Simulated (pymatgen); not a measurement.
# Be₂C: X-ray and neutron lines compared

Be₂C, cubic, space group Fm3̄m (No. 225), with a = 4.330 Å. The two patterns below are simulations from the same structure, for Mo Kα radiation (0.7107 Å) and neutrons of 1.622 Å (without magnetic scattering). The axis d doesn’t depend on the wavelength, so lines of the same planes stand at the same place.

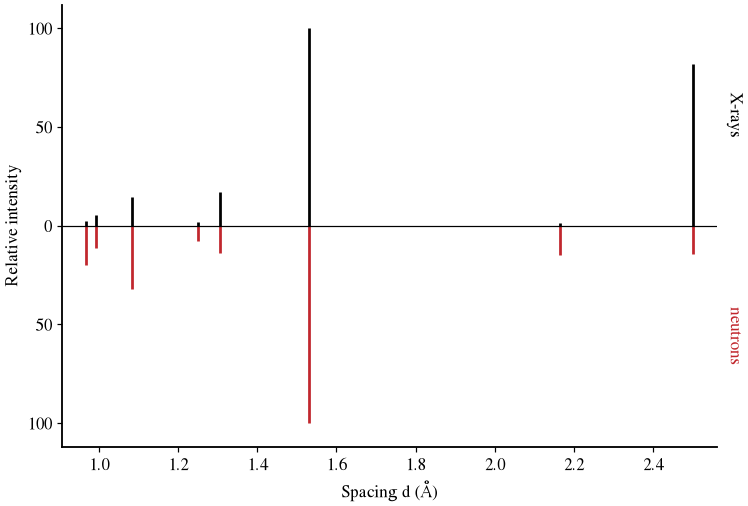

(220), at d = 1.531 Å, is the strongest line with both in the range shown. (111) goes from 82 % with X-rays to 14 % with neutrons. X-rays scatter from electrons, so C with 6 of them outweighs Be with 4, and the atoms' scattering falls off towards small d. Neutrons scatter from nuclei, without such a fall-off, and with scattering lengths that have nothing to do with the number of electrons: 6.6 fm for C and 7.8 fm for Be. The X-ray pattern was computed with B factors of 0.5 to 0.7 Å², the neutron pattern with the atoms at rest. Both patterns are scaled to their strongest line in the range shown; lines under about 0.5 % are missing.

Run times and hardware (pymatgen, Be2C), all on 1 thread of Arm Neoverse V1, shared host:

| run | wall time |
| --- | --- |
| X-ray powder pattern | 1.5 s |
| neutron powder pattern | 1.9 s |
